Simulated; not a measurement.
# Band structure of ZrSe₂

ZrSe₂ in the trigonal space group P3̄m1, with a = 3.798 Å and c = 6.192 Å. The bands below were calculated with the PBE functional and spin–orbit coupling (a plane-wave cutoff of 420 eV and 12 × 12 × 6 k-points). Dots are the computed points. Zero is the top of the valence band.

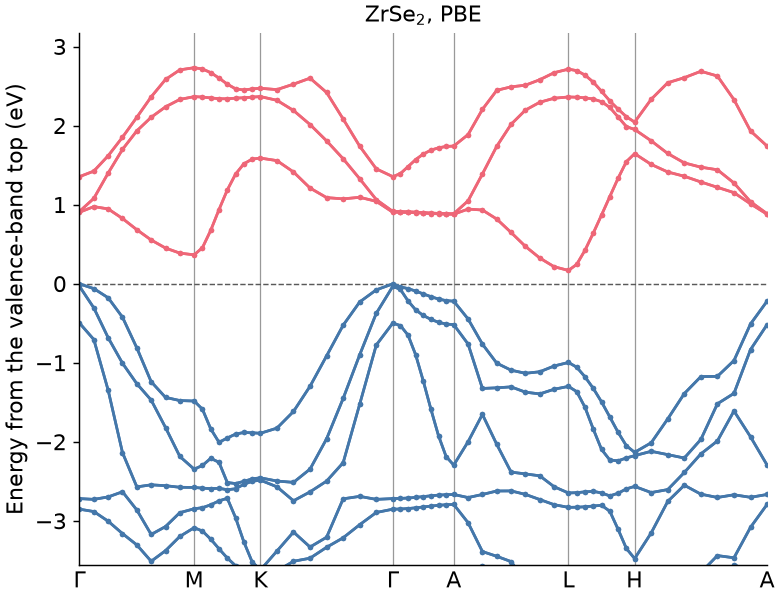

Along this path the valence-band top lies at Γ and the conduction-band bottom at L. That makes an indirect gap of 0.17 eV. Vertical transitions start at 0.91 eV, at Γ. PBE as a rule gives too small a gap, so the measured one is probably larger.

| point | highest filled (eV) | lowest empty (eV) | difference (eV) |
| --- | --- | --- | --- |
| Γ | 0.00 | 0.91 | 0.91 |
| M | −1.48 | 0.37 | 1.85 |
| K | −1.89 | 1.59 | 3.48 |
| A | −0.22 | 0.88 | 1.10 |
| L | −0.99 | 0.17 | 1.16 |
| H | −2.13 | 1.65 | 3.78 |

Run times and hardware (PBE, spin-orbit, ZrSe2, 3 atoms, k-mesh 12×12×6, cutoff 420 eV), all on 4 threads of AMD EPYC 9R14 (Zen 4), shared host:

| run | dense mesh | wall time |
| --- | --- | --- |
| SCF | – | 12 s |
| SCF, dense-mesh levels and bands, from a saved state | 18×18×8 | 53 s |
